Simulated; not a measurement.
# Zn vacancy in ZnS: how the atoms around it move

A Zn vacancy in ZnS, a crystal with space group F4̄3m: charge state −1, in a supercell of 53 atoms whose total spin moment was set to 3 μB. The atoms were relaxed with r²SCAN.

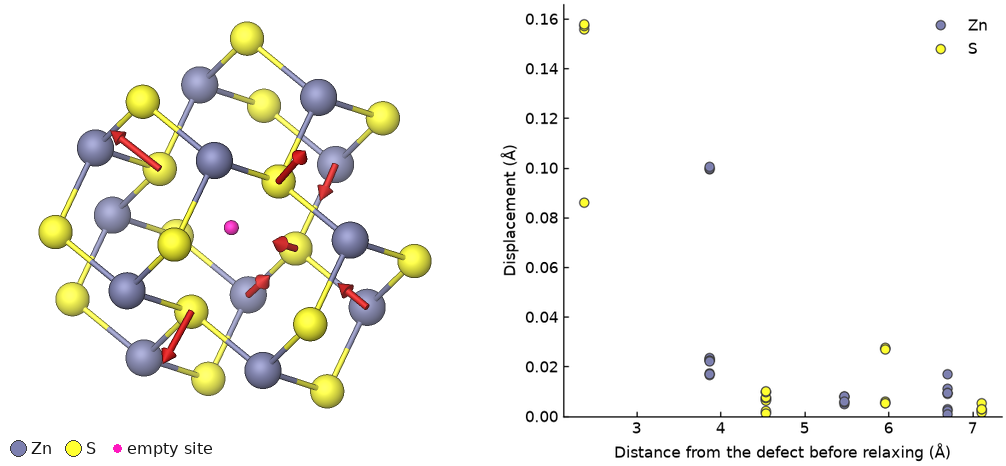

Left: the surroundings of the defect before relaxing, with arrows 10 times as long as the displacements. Right: how far each atom moves.

The nearest neighbours of the empty site are four S. Some of them move toward it and others away: S from 2.37 Å to 2.28–2.53 Å. The largest displacement is 0.16 Å; beyond 5.8 Å, half the shortest distance between a defect and its periodic image, no atom moves by more than 0.03 Å.

Run time: 2.5 min on 8 threads of Intel Xeon 6975P-C (Granite Rapids), shared host (relaxation of atoms, r2SCAN, spin-polarised, Zn26S27, 53 atoms, charge -1, k-mesh 1×1×1, cutoff 500 eV).
